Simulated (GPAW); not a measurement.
# X-ray absorption near the Al K edge of AlN in polarised light

AlN, hexagonal, space group P6₃mc (No. 186), with a = 3.113 Å and c = 4.981 Å. The absorbing Al atom has four N at 1.89 Å as nearest neighbours. The Al K edge was computed with PBE in GPAW, from dipole transitions into the empty bands. One of the 16 atoms of the repeated cell carries a full core hole. Each line is drawn as a Gaussian of 0.9 eV full width that widens to 3.5 eV at 25 eV.

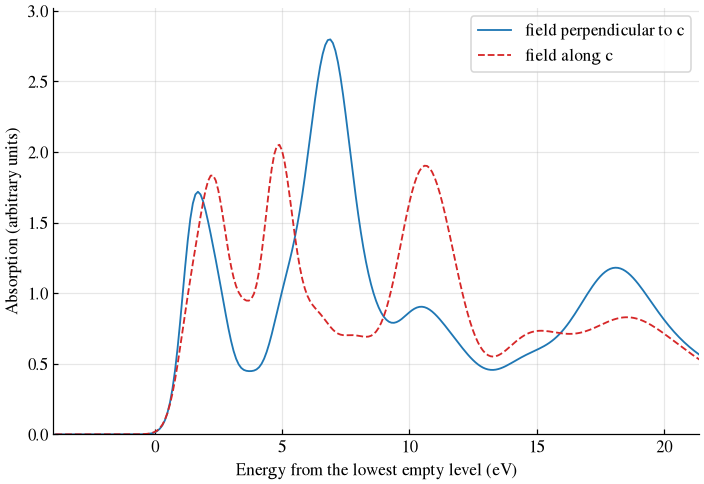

The highest maximum belongs to the field perpendicular to c, at 6.9 eV; the curve for the field along c peaks at 4.9 eV with 73 % of that height. Over the first 5 eV the field along c meets 1.4 times the absorption of the field perpendicular to c. At a K edge the field picks out the empty p states that point along it, so the difference shows how these are oriented. The curves are means over the equivalent atoms of the cell. With holes 5.9 Å apart the shape may not be converged with the size of the cell.

Measured cost of the runs behind these results (GPAW, PBE, AlN, cutoff 500 eV), all on 4 MPI ranks of AMD EPYC 9B45 (Zen 5), shared host:

| run | atoms | k-mesh | spectrum's k-mesh | empty bands | core hole | wall time |
| --- | --- | --- | --- | --- | --- | --- |
| SCF | 4 | 9×9×5 | – | – | – | 6 s |
| core-level spectrum | 16 | 4×4×4 | 5×5×5 | 102 | FCH | 85 s |
